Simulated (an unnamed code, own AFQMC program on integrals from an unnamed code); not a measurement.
# Ge2 (singlet): quantum Monte Carlo beside coupled cluster, cc-pVTZ

How near does AFQMC come to the top of the ladder for Ge2 (singlet)?

The runs use the unnamed code, Gaussian basis, and an in-house AFQMC program on its integrals; all values are calculated; cc-pVTZ, frozen cores.

Plan: CCSD(T) on RHF; CCSDT(Q) on RHF; PBE (unrestricted); CCSD(T) on RHF; CCSD(T) on RHF; r2SCAN (unrestricted); PBE0 (unrestricted); B3LYP (unrestricted); wB97M-V (unrestricted); B2PLYP (unrestricted); Phaseless AFQMC, CISD trial on RHF; UHF; CCSD(T) on UHF; CCSDT(Q) on UHF; Phaseless AFQMC, CISD trial on UHF.

## 1. What is computed

The geometry is a PBE0/def2-TZVP stationary point (not a proven minimum) of the parent state, kept for this charge and spin. No spin-orbit coupling is included. The filled d shell of Ge may be among the frozen orbitals whatever the setting's name suggests; the logs give the count.

2 atoms, charge 0, spin multiplicity 1.

Atoms are counted from 1 here; the program's logs count them from 0.

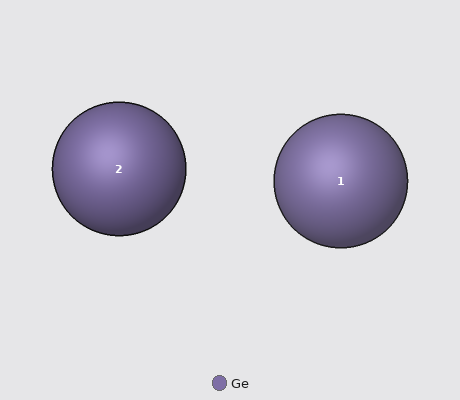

The structure; germanium purple; atoms are numbered from 1 in the order of the file.

## 2. CCSD(T) on RHF

Input file in.yaml:

```yaml
crystal:
  periodic: [false, false, false]
  atoms:
    - {symbol: Ge, position_ang: [0.000000, 0.000000, 0.000000]}
    - {symbol: Ge, position_ang: [0.000000, 0.000000, 2.383102]}
basis:
  gaussian: {orbitals: cc-pVTZ}
magnetization: {spin_polarized: false}
correlation: {method: ccsd_t, electrons: outside_noble_gas, hamiltonian_folder: ham}
```

The run is started by

```sh
> dft run in.yaml --threads 1 --pin off --events-out ev --progress --plain --max-ram 24576MiB --backend cuda --devices 0, --max-vram 18GiB
```

Log, shortened:

```text
Functional definition: HF
  name "HF"
  cite "Fock, Z. Phys. 61, 126 (1930) doi:10.1007/BF01340294"
  parent pbe
[...]
577 factors; integrals over basis functions are off by at most 1.0e-3 eV
[...]
mean field -112947.13324886 eV, -4150.7305885789 hartree, gradient 9.9e-7 eV, S^2 0.000000; 10 other end points of the search recorded, 0 dependent functions left out; unrestricted orbitals would lower it
determinant -112947.13324886 eV, -4150.7305885789 hartree, with singles and doubles -112952.39917000 eV, -4150.9241076115 hartree
determinant -112945.65044376 eV, -4150.6760964968 hartree, with singles and doubles -112951.76858030 eV, -4150.9009338676 hartree
28 core orbitals not correlated: weight in the atoms' cores, before any rotation towards them, 1.000 or more for the frozen orbitals, at most 0.000 for the correlated occupied ones
reference -112947.13324886 eV, -4150.7305885789 hartree; 4, 4 occupied and 54, 54 virtual orbitals, 577 factors
second order -4.34651408 eV of doubles, -0.00000000 eV of singles
cycle   1  -5.16492306 eV  change   -2.1e-1 eV  update   2.3e-2
[...]
cycle  11  -5.17682242 eV  change    3.2e-6 eV  update   6.5e-6
perturbative correction -0.30534363 eV, -0.0112211716 hartree
Total energy: -112952.61541492 eV, -4150.9320544656 hartree
```

Run time: 9.5 s. Hardware: 1 × NVIDIA H100 80GB HBM3 with 1 thread of AMD EPYC 7R13 (Zen 3), shared host; peak host memory 1.6 GiB.

From the report: correlation -5.4822 eV; T1 0.018; largest double amplitude 0.16.

This run also writes the integrals to the folder ham.

## 3. CCSDT(Q) on RHF

Edit in.yaml of step 2 so:

```diff
@@ -8,2 +8,2 @@
 magnetization: {spin_polarized: false}
-correlation: {method: ccsd_t, electrons: outside_noble_gas, hamiltonian_folder: ham}
+correlation: {method: ccsdt_q, electrons: outside_noble_gas}
```

Same command.

Log, shortened:

```text
Functional definition: HF
  name "HF"
  cite "Fock, Z. Phys. 61, 126 (1930) doi:10.1007/BF01340294"
  parent pbe
[...]
916 factors; integrals over basis functions are off by at most 2.3e-7 eV
[...]
mean field -112947.13325630 eV, -4150.7305888525 hartree, gradient 9.4e-7 eV, S^2 0.000000; 9 other end points of the search recorded, 0 dependent functions left out; unrestricted orbitals would lower it
determinant -112947.13325630 eV, -4150.7305888525 hartree, with singles and doubles -112952.39921396 eV, -4150.9241092270 hartree
determinant -112945.65045426 eV, -4150.6760968826 hartree, with singles and doubles -112951.76862394 eV, -4150.9009354712 hartree
28 core orbitals not correlated: weight in the atoms' cores, before any rotation towards them, 1.000 or more for the frozen orbitals, at most 0.000 for the correlated occupied ones
reference -112947.13325630 eV, -4150.7305888525 hartree; 4, 4 occupied and 54, 54 virtual orbitals, 916 factors
second order -4.34656372 eV of doubles, -0.00000000 eV of singles
cycle   1  -4.85679103 eV  change   -5.1e-1 eV  update   1.0e-1
[...]
cycle  30  -5.54746998 eV  change    3.4e-7 eV  update   2.8e-7
perturbative correction -0.06740713 eV, -0.0024771663 hartree
Total energy: -112952.74813341 eV, -4150.9369317804 hartree
```

Wall time 8.5 s (1 × NVIDIA H100 80GB HBM3 with 1 thread of AMD EPYC 7R13 (Zen 3), shared host); peak host memory 1.6 GiB.

From the report: correlation -5.6149 eV; T1 0.019; largest double amplitude 0.41.

## 4. PBE (unrestricted)

Input file in.yaml:

```yaml
crystal:
  periodic: [false, false, false]
  atoms:
    - {symbol: Ge, position_ang: [0.000000, 0.000000, 0.000000]}
    - {symbol: Ge, position_ang: [0.000000, 0.000000, 2.383102]}
basis:
  gaussian: {orbitals: cc-pVTZ}
magnetization: {spin_polarized: true, initial_magnetization: 0}
hamiltonian: {xc: {name: PBE}}
output: {orbitals: {seedname: orbitals}}
```

The run is started by

```sh
> dft run in.yaml --threads 1 --pin off --events-out ev --progress --plain --max-ram 8192MiB --backend cpu
```

Log, shortened:

```text
Functional definition: PBE
  name "PBE"
  cite "Perdew, Burke & Ernzerhof, Phys. Rev. Lett. 77, 3865 (1996) doi:10.1103/PhysRevLett.77.3865"
  parent pbe
[...]
714 factors; their error is unknown
[...]
mean field -113019.52811733 eV, -4153.3910509244 hartree, gradient 1.6e-6 eV, S^2 1.004737; 15 other end points of the search recorded, 0 dependent functions left out
reference -113019.52814492 eV, -4153.3910519380 hartree; 32, 32 occupied and 54, 54 virtual orbitals, 714 factors
Total energy: -113019.52814492 eV, -4153.3910519380 hartree
```

It took 22 s on 1 thread of AMD EPYC 7R13 (Zen 3), shared host; peak memory 1.6 GiB.

From the report: ⟨S²⟩ of the determinant 1.005 (pure singlet: 0.00). The determinant is far from a pure spin state, so its energy mixes those of several spin states (harmless only where they are near-degenerate, as at dissociation).

## 5. CCSD(T) on RHF

Input file in.yaml:

```yaml
crystal:
  periodic: [false, false, false]
  atoms:
    - {symbol: Ge, position_ang: [0.000000, 0.000000, 0.000000]}
    - {symbol: Ge, position_ang: [0.000000, 0.000000, 2.383102]}
basis:
  gaussian: {orbitals: def2-TZVPP}
magnetization: {spin_polarized: false}
correlation: {method: ccsd_t, electrons: outside_noble_gas}
```

The run is started by

```sh
> dft run in.yaml --threads 1 --pin off --events-out ev --progress --plain --max-ram 24576MiB --backend cuda --devices 0, --max-vram 18GiB
```

Log, shortened:

```text
Functional definition: HF
  name "HF"
  cite "Fock, Z. Phys. 61, 126 (1930) doi:10.1007/BF01340294"
  parent pbe
[...]
649 factors; integrals over basis functions are off by at most 1.1e-3 eV
[...]
mean field -112944.95878583 eV, -4150.6506785366 hartree, gradient 9.1e-7 eV, S^2 0.000000; 10 other end points of the search recorded, 0 dependent functions left out; unrestricted orbitals would lower it
determinant -112944.95878583 eV, -4150.6506785366 hartree, with singles and doubles -112950.22640897 eV, -4150.8442601165 hartree
determinant -112943.48506814 eV, -4150.5965204104 hartree, with singles and doubles -112949.60586046 eV, -4150.8214553794 hartree
28 core orbitals not correlated: weight in the atoms' cores, before any rotation towards them, 1.000 or more for the frozen orbitals, at most 0.000 for the correlated occupied ones
reference -112944.95878583 eV, -4150.6506785366 hartree; 4, 4 occupied and 64, 64 virtual orbitals, 649 factors
second order -4.35034960 eV of doubles, -0.00000000 eV of singles
cycle   1  -5.16966381 eV  change   -1.9e-1 eV  update   2.0e-2
[...]
cycle  11  -5.18106441 eV  change    5.9e-6 eV  update   8.0e-6
perturbative correction -0.30310550 eV, -0.0111389217 hartree
Total energy: -112950.44295574 eV, -4150.8522180635 hartree
```

It took 12 s on 1 × NVIDIA H100 80GB HBM3 with 1 thread of AMD EPYC 7R13 (Zen 3), shared host; peak host memory 1.6 GiB.

From the report: correlation -5.4842 eV; T1 0.017; largest double amplitude 0.17.

## 6. CCSD(T) on RHF

Edit in.yaml of step 5 so:

```diff
@@ -6,3 +6,3 @@
 basis:
-  gaussian: {orbitals: def2-TZVPP}
+  gaussian: {orbitals: "def2-QZVPP.json"}
 magnetization: {spin_polarized: false}
```

Same command.

Log, shortened:

```text
Functional definition: HF
  name "HF"
  cite "Fock, Z. Phys. 61, 126 (1930) doi:10.1007/BF01340294"
  parent pbe
[...]
1220 factors; integrals over basis functions are off by at most 8.6e-4 eV
[...]
mean field -112947.25458972 eV, -4150.7350477734 hartree, gradient 2.4e-7 eV, S^2 0.000000; 10 other end points of the search recorded, 0 dependent functions left out; unrestricted orbitals would lower it
determinant -112947.25458972 eV, -4150.7350477734 hartree, with singles and doubles -112952.81234494 eV, -4150.9392915106 hartree
determinant -112945.76710088 eV, -4150.6803835666 hartree, with singles and doubles -112952.16748938 eV, -4150.9155935058 hartree
28 core orbitals not correlated: weight in the atoms' cores, before any rotation towards them, 1.000 or more for the frozen orbitals, at most 0.000 for the correlated occupied ones
reference -112947.25458972 eV, -4150.7350477734 hartree; 4, 4 occupied and 146, 146 virtual orbitals, 1220 factors
second order -4.65825505 eV of doubles, -0.00000000 eV of singles
cycle   1  -5.37112613 eV  change   -2.5e-1 eV  update   2.8e-2
[...]
cycle  11  -5.39361919 eV  change    2.3e-6 eV  update   8.3e-6
perturbative correction -0.33170137 eV, -0.0121898006 hartree
Total energy: -112952.97991029 eV, -4150.9454494235 hartree
```

It took 20 s on 1 × NVIDIA H100 80GB HBM3 with 1 thread of AMD EPYC 7R13 (Zen 3), shared host; peak host memory 1.6 GiB.

From the report: correlation -5.7253 eV; T1 0.018; largest double amplitude 0.15.

## 7. r2SCAN (unrestricted)

Input file in.yaml:

```yaml
crystal:
  periodic: [false, false, false]
  atoms:
    - {symbol: Ge, position_ang: [0.000000, 0.000000, 0.000000]}
    - {symbol: Ge, position_ang: [0.000000, 0.000000, 2.383102]}
basis:
  gaussian: {orbitals: cc-pVTZ}
magnetization: {spin_polarized: true, initial_magnetization: 0}
hamiltonian: {xc: {name: r2SCAN}}
```

The run is started by

```sh
> dft run in.yaml --threads 1 --pin off --events-out ev --progress --plain --max-ram 8192MiB --backend cpu
```

Log, shortened:

```text
Functional definition: r2SCAN
  name "r2SCAN"
  cite "Furness, Kaplan, Ning, Perdew & Sun, J. Phys. Chem. Lett. 11, 8208 (2020) doi:10.1021/acs.jpclett.0c02405"
  cite "Furness, Kaplan, Ning, Perdew & Sun, J. Phys. Chem. Lett. 11, 9248 (2020) doi:10.1021/acs.jpclett.0c03077"
  parent r2scan
[...]
714 factors; their error is unknown
[...]
mean field -113035.92036752 eV, -4153.9934550078 hartree, gradient 9.6e-7 eV, S^2 1.011521; 16 other end points of the search recorded, 0 dependent functions left out
reference -113035.92037893 eV, -4153.9934554271 hartree; 32, 32 occupied and 54, 54 virtual orbitals, 714 factors
Total energy: -113035.92037893 eV, -4153.9934554271 hartree
```

It took 52 s on 1 thread of AMD EPYC 7R13 (Zen 3), shared host; peak memory 1.6 GiB.

From the report: ⟨S²⟩ of the determinant 1.012 (pure singlet: 0.00). The determinant is far from a pure spin state, so its energy mixes those of several spin states (harmless only where they are near-degenerate, as at dissociation).

## 8. PBE0 (unrestricted)

Edit in.yaml of step 7 so:

```diff
@@ -8,2 +8,3 @@
 magnetization: {spin_polarized: true, initial_magnetization: 0}
-hamiltonian: {xc: {name: r2SCAN}}
+hamiltonian: {xc: {name: PBE0}}
+output: {orbitals: {seedname: orbitals}}
```

Launched as before.

Log, shortened:

```text
Functional definition: PBE0
  name "PBE0"
  cite "Adamo & Barone, J. Chem. Phys. 110, 6158 (1999) doi:10.1063/1.478522"
  cite "Perdew, Burke & Ernzerhof, Phys. Rev. Lett. 77, 3865 (1996) doi:10.1103/PhysRevLett.77.3865"
  parent pbe
[...]
577 factors; integrals over basis functions are off by at most 1.0e-3 eV
[...]
mean field -113022.22715318 eV, -4153.4902386625 hartree, gradient 2.9e-6 eV, S^2 1.006586; 11 other end points of the search recorded, 0 dependent functions left out
reference -113022.22717390 eV, -4153.4902394236 hartree; 32, 32 occupied and 54, 54 virtual orbitals, 577 factors
Total energy: -113022.22717390 eV, -4153.4902394236 hartree
```

Run time: 25 s. Hardware: 1 thread of AMD EPYC 7R13 (Zen 3), shared host; peak memory 1.6 GiB.

From the report: ⟨S²⟩ of the determinant 1.007 (pure singlet: 0.00). The determinant is far from a pure spin state, so its energy mixes those of several spin states (harmless only where they are near-degenerate, as at dissociation).

## 9. B3LYP (unrestricted)

Edit in.yaml of step 8 so:

```diff
@@ -8,3 +8,2 @@
 magnetization: {spin_polarized: true, initial_magnetization: 0}
-hamiltonian: {xc: {name: PBE0}}
-output: {orbitals: {seedname: orbitals}}
+hamiltonian: {xc: {name: B3LYP}}
```

Launched as before.

Log, shortened:

```text
Functional definition: B3LYP
  name "B3LYP"
  cite "Stephens, Devlin, Chabalowski & Frisch, J. Phys. Chem. 98, 11623 (1994) doi:10.1021/j100096a001"
  cite "Becke, Phys. Rev. A 38, 3098 (1988) doi:10.1103/PhysRevA.38.3098"
  cite "Lee, Yang & Parr, Phys. Rev. B 37, 785 (1988) doi:10.1103/PhysRevB.37.785"
  cite "Vosko, Wilk & Nusair, Can. J. Phys. 58, 1200 (1980) doi:10.1139/p80-159"
[...]
577 factors; integrals over basis functions are off by at most 1.0e-3 eV
[...]
mean field -113039.14125020 eV, -4154.1118202629 hartree, gradient 5.4e-7 eV, S^2 1.004068; 15 other end points of the search recorded, 0 dependent functions left out
reference -113039.14142827 eV, -4154.1118268068 hartree; 32, 32 occupied and 54, 54 virtual orbitals, 577 factors
Total energy: -113039.14142827 eV, -4154.1118268068 hartree
```

Wall time 28 s (1 thread of AMD EPYC 7R13 (Zen 3), shared host); peak memory 1.6 GiB.

From the report: ⟨S²⟩ of the determinant 1.004 (pure singlet: 0.00). The determinant is far from a pure spin state, so its energy mixes those of several spin states (harmless only where they are near-degenerate, as at dissociation).

## 10. wB97M-V (unrestricted)

Edit in.yaml of step 9 so:

```diff
@@ -8,2 +8,3 @@
 magnetization: {spin_polarized: true, initial_magnetization: 0}
-hamiltonian: {xc: {name: B3LYP}}
+hamiltonian: {xc: {name: wB97M-V}}
+output: {orbitals: {seedname: orbitals}}
```

Same command.

Log, shortened:

```text
Functional definition: wB97M-V
  name "wB97M-V"
  cite "Mardirossian & Head-Gordon, J. Chem. Phys. 144, 214110 (2016) doi:10.1063/1.4952647"
  cite "Becke, J. Chem. Phys. 107, 8554 (1997) doi:10.1063/1.475007"
  cite "Vydrov & Van Voorhis, J. Chem. Phys. 133, 244103 (2010) doi:10.1063/1.3521275"
  # Of w^i u^j: cxij and so on, Table III.
[...]
  gx(w, u) = 1 - cx + cx01*u + cx10*w
  gss(w, u) = css00 + css04*u^4 + css10*w + css20*w^2 + css43*w^4*u^3
  gos(w, u) = cos00 + cos10*w + (cos20 + cos21*u)*w^2 + (cos60 + cos61*u)*w^6
[...]
      + integral(e_c_pw_mod_opposite_spin*gos(b97_w_opposite, b97_u_opposite)) + vv10(b, c)
577 factors; integrals over basis functions are off by at most 1.0e-3 eV
140 factors; integrals over basis functions are off by at most 1.2e-4 eV
[...]
mean field -113030.28523594 eV, -4153.7863677417 hartree, gradient 1.0e-5 eV, S^2 1.003455; 10 other end points of the search recorded, 0 dependent functions left out
reference -113030.28526565 eV, -4153.7863688335 hartree; 32, 32 occupied and 54, 54 virtual orbitals, 577 factors
Total energy: -113030.28526565 eV, -4153.7863688335 hartree
```

Wall time 64 s (1 thread of AMD EPYC 7R13 (Zen 3), shared host); peak memory 1.6 GiB.

From the report: ⟨S²⟩ of the determinant 1.003 (pure singlet: 0.00). The determinant is far from a pure spin state, so its energy mixes those of several spin states (harmless only where they are near-degenerate, as at dissociation).

## 11. B2PLYP (unrestricted)

Edit in.yaml of step 10 so:

```diff
@@ -8,3 +8,3 @@
 magnetization: {spin_polarized: true, initial_magnetization: 0}
-hamiltonian: {xc: {name: wB97M-V}}
-output: {orbitals: {seedname: orbitals}}
+hamiltonian: {xc: {name: B2PLYP}}
+correlation: {electrons: outside_noble_gas}
```

The command is unchanged.

Log, shortened:

```text
Functional definition: B2PLYP
  name "B2PLYP"
  cite "Grimme, J. Chem. Phys. 124, 034108 (2006) doi:10.1063/1.2148954"
  cite "Becke, Phys. Rev. A 38, 3098 (1988) doi:10.1103/PhysRevA.38.3098"
  cite "Lee, Yang & Parr, Phys. Rev. B 37, 785 (1988) doi:10.1103/PhysRevB.37.785"
[...]
577 factors; integrals over basis functions are off by at most 1.0e-3 eV
[...]
mean field -113012.71784917 eV, -4153.1407781856 hartree, gradient 2.0e-6 eV, S^2 1.007724; 12 other end points of the search recorded, 0 dependent functions left out
28 core orbitals not correlated: weight in the atoms' cores, before any rotation towards them, 0.999 or more for the frozen orbitals, at most 0.000 for the correlated occupied ones
reference -113012.71796193 eV, -4153.1407823294 hartree; 4, 4 occupied and 54, 54 virtual orbitals, 577 factors
second order -5.20958633 eV of doubles, -0.00000000 eV of singles
Total energy: -113014.12455024 eV, -4153.1924734963 hartree
```

Run time: 24 s. Hardware: 1 thread of AMD EPYC 7R13 (Zen 3), shared host; peak memory 1.6 GiB.

From the report: ⟨S²⟩ of the determinant 1.008 (pure singlet: 0.00). The determinant is far from a pure spin state, so its energy mixes those of several spin states (harmless only where they are near-degenerate, as at dissociation).

## 12. Phaseless AFQMC, CISD trial on RHF

It reads the integrals that the CCSD(T) run on this determinant wrote.

The run is started by

```sh
> afqmc ham --method phaseless --trial cisd --walkers 4000 --populations 20 --least-time 60 --time-step 0.005 --steps-per-block 50 --equilibration-blocks 28 --max-blocks 4000 --target-error 0.00017 --factor-cut 1e-05 --seed 1623 --release-times 0.24,0.51,0.99,1.62,2.4 --release-step 0.03 --release-every 3 --taylor-order 6
```

Log:

```text
orbitals 58  electrons 4 4  factors 457 of 577
reference energy -4150.73058858 Eh
CCSD correlation -0.19024467 Eh in 16 cycles, weight of the determinant in the CISD state 0.8283
energy of the start -4150.920830 Eh
 block  time / (1/Eh)  mean weight  energy / Eh
     1     0.250  0.9999  -4150.918559
     2     0.500  0.9999  -4150.919283
     3     0.750  1.0000  -4150.920740
     4     1.000  1.0001  -4150.922257
     5     1.250  1.0000  -4150.923931
     6     1.500  0.9998  -4150.925209
     7     1.750  1.0000  -4150.926384
     8     2.000  0.9999  -4150.927384
     9     2.250  1.0000  -4150.928788
    10     2.500  1.0000  -4150.929249
    13     3.250  1.0000  -4150.930168
    16     4.000  1.0001  -4150.931026
    19     4.750  1.0000  -4150.930890
    22     5.500  1.0000  -4150.931959
    25     6.250  1.0000  -4150.932388
    28     7.000  1.0000  -4150.932943
    31     7.750  1.0003  -4150.931814
    34     8.500  1.0000  -4150.932467
    37     9.250  0.9999  -4150.933058
    40    10.000  1.0000  -4150.933910
    43    10.750  0.9994  -4150.933370
    46    11.500  0.9999  -4150.933962
    49    12.250  0.9999  -4150.933700
    52    13.000  0.9998  -4150.932905
    55    13.750  1.0000  -4150.934058
    58    14.500  1.0000  -4150.933957
    61    15.250  1.0001  -4150.933415
    64    16.000  0.9999  -4150.933301
    67    16.750  0.9996  -4150.933516
    70    17.500  1.0000  -4150.934418
    73    18.250  1.0001  -4150.935744
    76    19.000  1.0002  -4150.934464
    79    19.750  1.0000  -4150.933169
    82    20.500  1.0001  -4150.934302
    85    21.250  1.0001  -4150.934089
    88    22.000  1.0001  -4150.933881
    91    22.750  1.0003  -4150.934050
    94    23.500  0.9998  -4150.933259
    97    24.250  1.0001  -4150.934120
   100    25.000  1.0002  -4150.934130
   103    25.750  0.9997  -4150.934582
   106    26.500  0.9997  -4150.933251
   109    27.250  1.0002  -4150.934485
   112    28.000  1.0002  -4150.934986
   115    28.750  0.9994  -4150.934818
   118    29.500  1.0000  -4150.933572
   121    30.250  1.0003  -4150.933483
   124    31.000  0.9998  -4150.935712
   127    31.750  1.0001  -4150.936258
   130    32.500  1.0001  -4150.933859
   133    33.250  1.0000  -4150.934801
   136    34.000  0.9999  -4150.934393
   139    34.750  1.0000  -4150.934784
   142    35.500  0.9998  -4150.934331
   145    36.250  0.9999  -4150.934656
   148    37.000  1.0001  -4150.934683
error from the spread of 20 populations
released: time / (1/Eh)  energy / Eh  error  mean overlap
  0.24  -4150.934408  0.000143  0.9988
  0.51  -4150.934912  0.000118  0.9956
  0.99  -4150.935308  0.000106  0.9951
  1.62  -4150.935502  0.000219  0.9958
  2.40  -4150.935926  0.000226  0.9887
energy -4150.933978 +/- 0.000164 Eh
```

Energy -112952.6678 ± 0.0045 eV. Caveats: constraint bias not in the error.

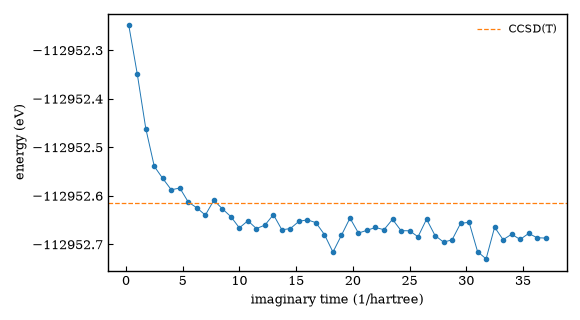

Block energies along the walk.

## 13. UHF

Edit in.yaml of step 11 so:

```diff
@@ -8,3 +8,3 @@
 magnetization: {spin_polarized: true, initial_magnetization: 0}
-hamiltonian: {xc: {name: B2PLYP}}
-correlation: {electrons: outside_noble_gas}
+hamiltonian: {xc: hf}
+output: {orbitals: {seedname: orbitals}}
```

The run is started by

```sh
> dft run in.yaml --threads 1 --pin off --events-out ev --progress --plain --max-ram 24576MiB --backend cuda --devices 0, --max-vram 18GiB
```

Log, shortened:

```text
Functional definition: HF
  name "HF"
  cite "Fock, Z. Phys. 61, 126 (1930) doi:10.1007/BF01340294"
  parent pbe
[...]
577 factors; integrals over basis functions are off by at most 1.0e-3 eV
[...]
mean field -112947.96925758 eV, -4150.7613113327 hartree, gradient 2.6e-6 eV, S^2 1.638106; 8 other end points of the search recorded, 0 dependent functions left out
reference -112947.96925758 eV, -4150.7613113327 hartree; 32, 32 occupied and 54, 54 virtual orbitals, 577 factors
Total energy: -112947.96925758 eV, -4150.7613113327 hartree
```

Wall time 10 s (1 × NVIDIA H100 80GB HBM3 with 1 thread of AMD EPYC 7R13 (Zen 3), shared host); peak host memory 1.6 GiB.

From the report: ⟨S²⟩ of the determinant 1.638 (pure singlet: 0.00). The determinant is far from a pure spin state, so its energy mixes those of several spin states (harmless only where they are near-degenerate, as at dissociation).

[end of part 1 of 2]
